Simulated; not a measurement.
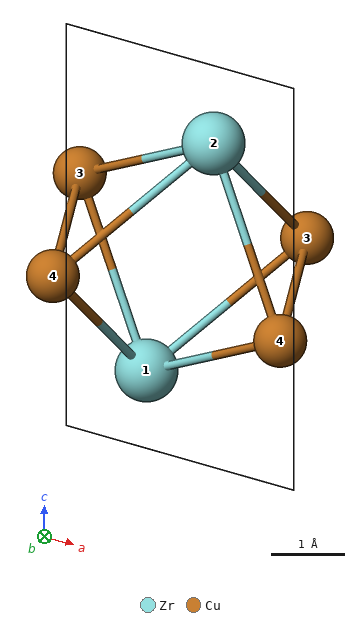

*The structure as given in the input (ball-and-stick view of the cell of the calculation, along the b axis; atoms are numbered from 1 in the order of the input).*

## Geometry relaxation, with input and output: ZrCu (part 1 of 2)

ZrCu (4 atoms in the cell), computed with DFT, PBEsol, PAW with the program's default frozen-core files, scalar-relativistic, no spin polarisation.

The structure derives from a Materials Project entry. It belongs to a series of runs on one base structure; here: cell and atoms relaxed, PAW files. Figures and captions count atoms from 1; the log counts them from 0 in places.

## Input file
```yaml
crystal:
  lattice:
    - [3.242189, 0.0, 0.0]
    - [0.0, 4.138216, 0.0]
    - [-1.510362, 0.0, 5.298499]
  atoms:
    - { symbol: Zr, position: [0.352598, 0.75, 0.193675] }
    - { symbol: Zr, position: [0.647402, 0.25, 0.806325] }
    - { symbol: Cu, position: [0.059217, 0.75, 0.637697] }
    - { symbol: Cu, position: [0.940783, 0.25, 0.362303] }
kpoints:
  mp_grid: { grid: [12, 9, 7] }
scf:
  occupations: { method: fermi_dirac, width: 0.05 }
hamiltonian:
  xc: pbesol
  pseudopotentials: { kind: paw }
output:
  forces: true
  stress: true
relax:
  f_tol: 0.005
  max_steps: 50
  cell: {}
```

Run as:
```bash
dft run input.yaml --threads 1 --pin off --max-ram 3072MiB --backend cpu --events-out ev --progress --plain --runs-dir out
```

## Log
```
Engine: dft, x86_64-unknown-linux-gnu
Pseudopotentials: kind: paw
Pseudopotential: Zr, paw, valence charge 12, recommended cutoff 420 eV (normal), Zr.paw
Pseudopotential: Cu, paw, valence charge 19, recommended cutoff 420 eV (normal), Cu.paw
Functional definition: PBEsol
  exchange = pbesol_x
  correlation = pbesol_c
Crystal: 4 atoms, lattice volume = 71.089 Å³
Basis set: ecut = 420 eV, 1389 PW (Γ), exchange–correlation on 48×60×80 points (8 copies of the dense FFT grid, shifted against one another)
Bands: 38, of which v1, the nominal top of the filled ones, is band 31 counted from 1 (30 counted from 0)
Symmetry: 4 space group operations
Space group: P21/m (ITA 11), of the structure as read, at distance tolerance 4.1e-5 Å
k-points: 215 of 756
Non-local potential: Zr, projectors of the file, l = 0: 3, l = 1: 2, l = 2: 2, l = 3: 2
Non-local potential: Cu, projectors of the file, l = 0: 3, l = 1: 2, l = 2: 3, l = 3: 1
PAW form: soft (Blöchl's): semilocal exchange-correlation on the pseudo side does not see the compensation charge
PAW frozen core: Zr, regenerated for the run's functional, and the local potential with it (the file was generated under x = pbe(κ = 0.804, μ = 0.2195149727645171), c = pbe(β = 0.06672455060314922))
PAW frozen core: Cu, regenerated for the run's functional, and the local potential with it (the file was generated under x = pbe(κ = 0.804, μ = 0.2195149727645171), c = pbe(β = 0.06672455060314922))
PAW one-centre angular grid: Zr, 590 points (default); XC on 64 Gauss nodes
PAW one-centre angular grid: Cu, 590 points (default); XC on 64 Gauss nodes
Initial density: superposition of atomic densities (neutral atoms: chi_scale 0, normalization atom), corrected by the library's trained network
Initial wavefunctions: pseudopotential atomic-orbital guess
Functional: x = pbesol(κ = 0.804, μ = 0.12345679012345678), c = pbesol(β = 0.046)
SCF iter   1: F=—  HF=-21435.351122 eV  |F-HF|=—  |Δ(HF+E_count)|=         —  Δρ=1.51e-2  dr2=1.03e-1  ethr=1.77e-3  ⟨swp⟩=5.0  Hψ=26028  notcnv=0
preconditioner: auto → Kerker (q_TF=auto, 2.667 Å⁻¹)  [metal: Δε(μ)=0.002 eV  Ē_g=11.850 eV  σ=0.050 eV  W_gap=0.01  n_scr=26 (ndim 8)  ℏωp=28.5 eV  f_vac=0.000  D(μ)=3.81/eV (n_scr^D=40)]
SCF iter   2: F=—  HF=-21435.337102 eV  |F-HF|=—  |Δ(HF+E_count)|=   1.40e-2  Δρ=2.43e-3  dr2=3.89e-3  ethr=1.66e-4  ⟨swp⟩=2.0  Hψ=14205  notcnv=0  defer=99
SCF iter   3: F=—  HF=-21435.336222 eV  |F-HF|=—  |Δ(HF+E_count)|=   8.80e-4  Δρ=1.97e-3  dr2=2.67e-3  ethr=6.27e-6  ⟨swp⟩=2.6  Hψ=12470  notcnv=0  defer=99
SCF iter   4: F=—  HF=-21435.335773 eV  |F-HF|=—  |Δ(HF+E_count)|=   4.49e-4  Δρ=3.16e-4  dr2=8.87e-5  ethr=4.31e-6  ⟨swp⟩=2.1  Hψ=10956  notcnv=0  defer=99
SCF iter   5: F=—  HF=-21435.335766 eV  |F-HF|=—  |Δ(HF+E_count)|=   7.06e-6  Δρ=8.49e-5  dr2=6.72e-6  ethr=1.43e-7  ⟨swp⟩=2.0  Hψ=11341  notcnv=0  defer=99
SCF iter   6: F=—  HF=-21435.335769 eV  |F-HF|=—  |Δ(HF+E_count)|=   2.76e-6  Δρ=1.62e-5  dr2=3.07e-7  ethr=1.08e-8  ⟨swp⟩=2.0  Hψ=11321  notcnv=0  defer=99
SCF iter   7: F=-21435.335769 eV  HF=-21435.335769 eV  |F-HF|=4.80e-9  |Δ(HF+E_count)|=   2.25e-8  Δρ=4.70e-6  dr2=1.54e-8  ethr=1.61e-10  ⟨swp⟩=4.0  Hψ=27944  notcnv=0
SCF 1 converged in 7 iterations: F = -21435.335769 eV  dr2 = 1.54e-8
  greatest PAW one-centre occupation: 1.000 electrons in one spin orbital (limit 2), on the Cu atom at site 3 (counted from 0), in its partial waves of l = 0
relax step   1: F+E_penalty+E_count = -21435.33576899 eV  Δ(F+E_penalty+E_count) = +0.000e0 eV  max|allowed force component| = 1.542e-1 eV/Å  Δτ_max = 0.0000 Å  P = -5.967 GPa  Ω = 71.089 Å³  (7 SCF iters, dr2 threshold 1.00e-7 eV, accepted)
Crystal: 4 atoms, lattice volume = 63.757 Å³
Basis set: ecut = 420 eV, 1241 PW (Γ), exchange–correlation on 48×60×80 points (8 copies of the dense FFT grid, shifted against one another)
Initial density: handed on by an earlier stage of this run
Initial wavefunctions: those handed on with the density
SCF iter   1: F=—  HF=-21435.697348 eV  |F-HF|=—  |Δ(HF+E_count)|=         —  Δρ=7.56e-2  dr2=3.50e0  ethr=3.10e-3  ⟨swp⟩=4.5  Hψ=26416  notcnv=0
preconditioner: auto → Kerker (q_TF=auto, 2.716 Å⁻¹)  [metal: Δε(μ)=0.002 eV  Ē_g=11.953 eV  σ=0.050 eV  W_gap=0.01  n_scr=22 (ndim 8)  ℏωp=30.1 eV  f_vac=0.000  D(μ)=3.44/eV (n_scr^D=32)]
SCF iter   2: F=—  HF=-21435.386636 eV  |F-HF|=—  |Δ(HF+E_count)|=   3.11e-1  Δρ=2.12e-2  dr2=5.14e-1  ethr=3.10e-3  ⟨swp⟩=2.0  Hψ=11096  notcnv=0  defer=114
SCF iter   3: F=—  HF=-21435.310795 eV  |F-HF|=—  |Δ(HF+E_count)|=   7.58e-2  Δρ=1.25e-2  dr2=1.61e-1  ethr=8.29e-4  ⟨swp⟩=2.0  Hψ=9248  notcnv=0  defer=117
SCF iter   4: F=—  HF=-21435.292322 eV  |F-HF|=—  |Δ(HF+E_count)|=   1.85e-2  Δρ=2.00e-3  dr2=6.63e-3  ethr=2.59e-4  ⟨swp⟩=2.0  Hψ=9980  notcnv=0  defer=117
SCF iter   5: F=—  HF=-21435.292124 eV  |F-HF|=—  |Δ(HF+E_count)|=   1.98e-4  Δρ=8.15e-4  dr2=2.83e-4  ethr=1.07e-5  ⟨swp⟩=1.7  Hψ=10478  notcnv=0  defer=111
SCF iter   6: F=—  HF=-21435.292092 eV  |F-HF|=—  |Δ(HF+E_count)|=   3.29e-5  Δρ=1.49e-4  dr2=1.27e-5  ethr=4.57e-7  ⟨swp⟩=2.0  Hψ=10689  notcnv=0  defer=111
SCF iter   7: F=—  HF=-21435.292089 eV  |F-HF|=—  |Δ(HF+E_count)|=   2.47e-6  Δρ=4.82e-5  dr2=1.36e-6  ethr=2.05e-8  ⟨swp⟩=2.0  Hψ=12820  notcnv=0  defer=111
SCF iter   8: F=-21435.292089 eV  HF=-21435.292089 eV  |F-HF|=3.02e-8  |Δ(HF+E_count)|=   1.75e-7  Δρ=5.09e-6  dr2=1.80e-8  ethr=6.45e-10  ⟨swp⟩=4.0  Hψ=27176  notcnv=0
SCF 2 converged in 8 iterations: F = -21435.292089 eV  dr2 = 1.80e-8
relax step   2: F+E_penalty+E_count = -21435.29208892 eV  Δ(F+E_penalty+E_count) = +4.368e-2 eV  max|allowed force component| = 3.776e-1 eV/Å  Δτ_max = 0.0442 Å  P = +8.280 GPa  Ω = 63.757 Å³  energy of the carried Pulay correction = +1.737e-3 eV  (8 SCF iters, dr2 threshold 4.00e-7 eV, rejected (line search))
Crystal: 4 atoms, lattice volume = 68.023 Å³
Basis set: ecut = 420 eV, 1341 PW (Γ), exchange–correlation on 48×60×80 points (8 copies of the dense FFT grid, shifted against one another)
iter 1 solved again at ethr=1.78e-3 eV; its pass at ethr=3.10e-3 eV (dr2=1.11e0 eV) is discarded
SCF iter   1: F=—  HF=-21435.570017 eV  |F-HF|=—  |Δ(HF+E_count)|=         —  Δρ=3.69e-2  dr2=1.11e0  ethr=1.78e-3  ⟨swp⟩=1.0  Hψ=36322  notcnv=0
preconditioner: auto → Kerker (q_TF=auto, 2.686 Å⁻¹)  [metal: Δε(μ)=0.005 eV  Ē_g=12.314 eV  σ=0.050 eV  W_gap=0.02  n_scr=24 (ndim 8)  ℏωp=29.2 eV  f_vac=0.000  D(μ)=3.56/eV (n_scr^D=36)]
SCF iter   2: F=—  HF=-21435.446477 eV  |F-HF|=—  |Δ(HF+E_count)|=   1.24e-1  Δρ=7.37e-3  dr2=1.27e-1  ethr=1.78e-3  ⟨swp⟩=2.1  Hψ=12133  notcnv=0
SCF iter   3: F=—  HF=-21435.417049 eV  |F-HF|=—  |Δ(HF+E_count)|=   2.94e-2  Δρ=6.37e-3  dr2=6.86e-2  ethr=2.05e-4  ⟨swp⟩=2.0  Hψ=14192  notcnv=0  defer=110
SCF iter   4: F=—  HF=-21435.408272 eV  |F-HF|=—  |Δ(HF+E_count)|=   8.78e-3  Δρ=2.31e-3  dr2=2.20e-3  ethr=1.11e-4  ⟨swp⟩=2.0  Hψ=11358  notcnv=0  defer=110
SCF iter   5: F=—  HF=-21435.408743 eV  |F-HF|=—  |Δ(HF+E_count)|=   4.72e-4  Δρ=1.39e-3  dr2=1.38e-3  ethr=3.55e-6  ⟨swp⟩=2.0  Hψ=11275  notcnv=0  defer=110
SCF iter   6: F=—  HF=-21435.408710 eV  |F-HF|=—  |Δ(HF+E_count)|=   3.34e-5  Δρ=1.78e-4  dr2=3.00e-5  ethr=2.22e-6  ⟨swp⟩=1.8  Hψ=8570  notcnv=0  defer=110
SCF iter   7: F=—  HF=-21435.408706 eV  |F-HF|=—  |Δ(HF+E_count)|=   3.76e-6  Δρ=3.46e-5  dr2=1.17e-6  ethr=4.84e-8  ⟨swp⟩=2.1  Hψ=10806  notcnv=0  defer=110
SCF iter   8: F=—  HF=-21435.408703 eV  |F-HF|=—  |Δ(HF+E_count)|=   3.29e-6  Δρ=4.02e-6  dr2=1.52e-8  ethr=1.89e-9  ⟨swp⟩=2.1  Hψ=12564  notcnv=0  defer=110
SCF iter   9: F=—  HF=-21435.408703 eV  |F-HF|=—  |Δ(HF+E_count)|=   4.39e-9  Δρ=1.17e-6  dr2=1.04e-9  ethr=2.45e-11  ⟨swp⟩=2.1  Hψ=11952  notcnv=0  defer=110
SCF iter  10: F=-21435.408703 eV  HF=-21435.408703 eV  |F-HF|=1.09e-11  |Δ(HF+E_count)|=  1.93e-10  Δρ=2.11e-7  dr2=2.61e-11  ethr=1.00e-12  ⟨swp⟩=3.5  Hψ=32930  notcnv=0
SCF 3 converged in 10 iterations: F = -21435.408703 eV  dr2 = 2.61e-11
relax step   3: F+E_penalty+E_count = -21435.40870277 eV  Δ(F+E_penalty+E_count) = -7.293e-2 eV  max|allowed force component| = 6.609e-2 eV/Å  Δτ_max = 0.0273 Å  P = -0.779 GPa  Ω = 68.023 Å³  energy of the carried Pulay correction = +7.038e-4 eV  (10 SCF iters, accepted)
Crystal: 4 atoms, lattice volume = 67.664 Å³
iter 1 solved again at ethr=1.37e-5 eV; its pass at ethr=3.10e-3 eV (dr2=8.51e-3 eV) is discarded
SCF iter   1: F=—  HF=-21435.413637 eV  |F-HF|=—  |Δ(HF+E_count)|=         —  Δρ=4.31e-3  dr2=8.52e-3  ethr=1.37e-5  ⟨swp⟩=1.0  Hψ=34878  notcnv=0
preconditioner: auto → Kerker (q_TF=auto, 2.689 Å⁻¹)  [metal: Δε(μ)=0.006 eV  Ē_g=12.073 eV  σ=0.050 eV  W_gap=0.03  n_scr=26 (ndim 8)  ℏωp=29.3 eV  f_vac=0.000  D(μ)=3.51/eV (n_scr^D=30)]
SCF iter   2: F=—  HF=-21435.411938 eV  |F-HF|=—  |Δ(HF+E_count)|=   1.70e-3  Δρ=1.62e-3  dr2=1.26e-3  ethr=1.37e-5  ⟨swp⟩=2.2  Hψ=9836  notcnv=0
SCF iter   3: F=—  HF=-21435.411443 eV  |F-HF|=—  |Δ(HF+E_count)|=   4.95e-4  Δρ=8.49e-4  dr2=4.12e-4  ethr=2.03e-6  ⟨swp⟩=2.0  Hψ=10938  notcnv=0
SCF iter   4: F=—  HF=-21435.411367 eV  |F-HF|=—  |Δ(HF+E_count)|=   7.57e-5  Δρ=1.83e-4  dr2=2.03e-5  ethr=6.65e-7  ⟨swp⟩=2.0  Hψ=10708  notcnv=0
SCF iter   5: F=—  HF=-21435.411358 eV  |F-HF|=—  |Δ(HF+E_count)|=   9.25e-6  Δρ=2.98e-5  dr2=8.20e-7  ethr=3.27e-8  ⟨swp⟩=2.1  Hψ=11552  notcnv=0
SCF iter   6: F=-21435.411358 eV  HF=-21435.411358 eV  |F-HF|=8.59e-8  |Δ(HF+E_count)|=   3.14e-7  Δρ=1.07e-5  dr2=1.31e-7  ethr=6.45e-10  ⟨swp⟩=4.0  Hψ=29092  notcnv=0
SCF 4 converged in 6 iterations: F = -21435.411358 eV  dr2 = 1.31e-7
relax step   4: F+E_penalty+E_count = -21435.41135814 eV  Δ(F+E_penalty+E_count) = -2.655e-3 eV  max|allowed force component| = 1.004e-2 eV/Å  Δτ_max = 0.0115 Å  P = -0.052 GPa  Ω = 67.664 Å³  energy of the carried Pulay correction = +7.884e-4 eV  (6 SCF iters, dr2 threshold 4.00e-7 eV, accepted)
Crystal: 4 atoms, lattice volume = 67.635 Å³
iter 1 solved again at ethr=2.56e-7 eV; its pass at ethr=3.10e-3 eV (dr2=1.59e-4 eV) is discarded
SCF iter   1: F=—  HF=-21435.411455 eV  |F-HF|=—  |Δ(HF+E_count)|=         —  Δρ=5.33e-4  dr2=1.61e-4  ethr=2.56e-7  ⟨swp⟩=2.0  Hψ=33810  notcnv=0
preconditioner: auto → Kerker (q_TF=auto, 2.689 Å⁻¹)  [metal: Δε(μ)=0.008 eV  Ē_g=12.089 eV  σ=0.050 eV  W_gap=0.04  n_scr=26 (ndim 8)  ℏωp=29.3 eV  f_vac=0.000  D(μ)=3.50/eV (n_scr^D=30)]
SCF iter   2: F=—  HF=-21435.411421 eV  |F-HF|=—  |Δ(HF+E_count)|=   3.41e-5  Δρ=2.67e-4  dr2=4.23e-5  ethr=2.56e-7  ⟨swp⟩=1.0  Hψ=8170  notcnv=0
SCF iter   3: F=—  HF=-21435.411406 eV  |F-HF|=—  |Δ(HF+E_count)|=   1.50e-5  Δρ=1.57e-4  dr2=1.22e-5  ethr=6.83e-8  ⟨swp⟩=2.0  Hψ=13876  notcnv=0
SCF iter   4: F=—  HF=-21435.411399 eV  |F-HF|=—  |Δ(HF+E_count)|=   7.56e-6  Δρ=1.75e-5  dr2=1.49e-7  ethr=1.97e-8  ⟨swp⟩=2.0  Hψ=10514  notcnv=0
SCF iter   5: F=—  HF=-21435.411399 eV  |F-HF|=—  |Δ(HF+E_count)|=   5.61e-8  Δρ=1.36e-5  dr2=9.33e-8  ethr=2.40e-10  ⟨swp⟩=2.0  Hψ=14478  notcnv=0
SCF iter   6: F=-21435.411399 eV  HF=-21435.411399 eV  |F-HF|=6.75e-9  |Δ(HF+E_count)|=   8.37e-9  Δρ=2.36e-6  dr2=3.23e-9  ethr=6.32e-11  ⟨swp⟩=2.1  Hψ=25876  notcnv=0
SCF 5 converged in 6 iterations: F = -21435.411399 eV  dr2 = 3.23e-9
relax step   5: F+E_penalty+E_count = -21435.41139861 eV  Δ(F+E_penalty+E_count) = -4.047e-5 eV  max|allowed force component| = 1.728e-3 eV/Å  Δτ_max = 0.0020 Å  P = +0.002 GPa  Ω = 67.635 Å³  energy of the carried Pulay correction = +7.951e-4 eV  (6 SCF iters, dr2 threshold 3.92e-8 eV, accepted)
Crystal: 4 atoms, lattice volume = 67.633 Å³
iter 1 solved again at ethr=3.00e-8 eV; its pass at ethr=3.10e-3 eV (dr2=1.86e-5 eV) is discarded
```

The run behind this (4 atoms in its input) needed 2 min of wall time on one thread of Intel Xeon Platinum 8488C (Sapphire Rapids), with a peak memory of 0.73 GiB. The host was shared, and the program was a development build.
